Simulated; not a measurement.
# YbMn₂Sb₂: crystal structure

YbMn₂Sb₂ (space group P3̄m1, No. 164), with a = 4.525 Å and c = 7.395 Å. This is the relaxed structure, by RPBE.

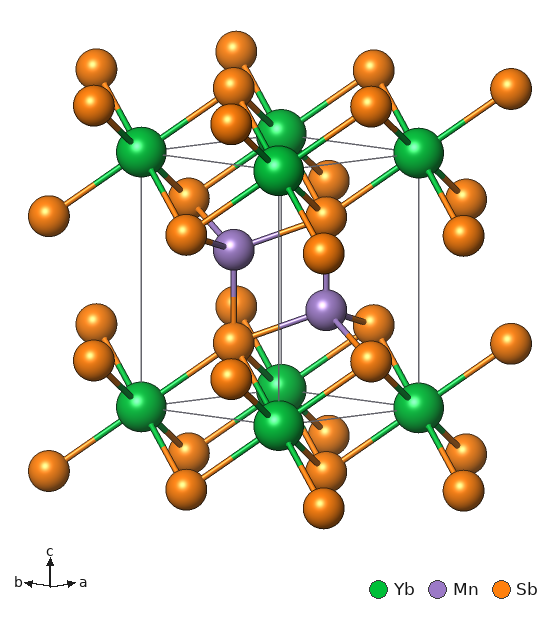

The frame is the conventional cell. Atoms beyond the cell are drawn where they complete the neighbours of those inside.

## Read from the plot

1. By how many Sb atoms is Yb surrounded, and in which shape?
2. How many Sb atoms surround each Mn, and how are they arranged?

## Answers

1. Six Sb, at the corners of a regular octahedron, 3.21 Å away.
2. Four Sb, at the corners of a tetrahedron, 2.70–2.78 Å away.

Cost of the run (cell relaxation, RPBE, spin-polarised, YbMn2Sb2, 5 atoms, k-mesh 9×9×4, cutoff 420 eV): 91 s of wall time on 8 threads of Arm Neoverse V1, shared host.
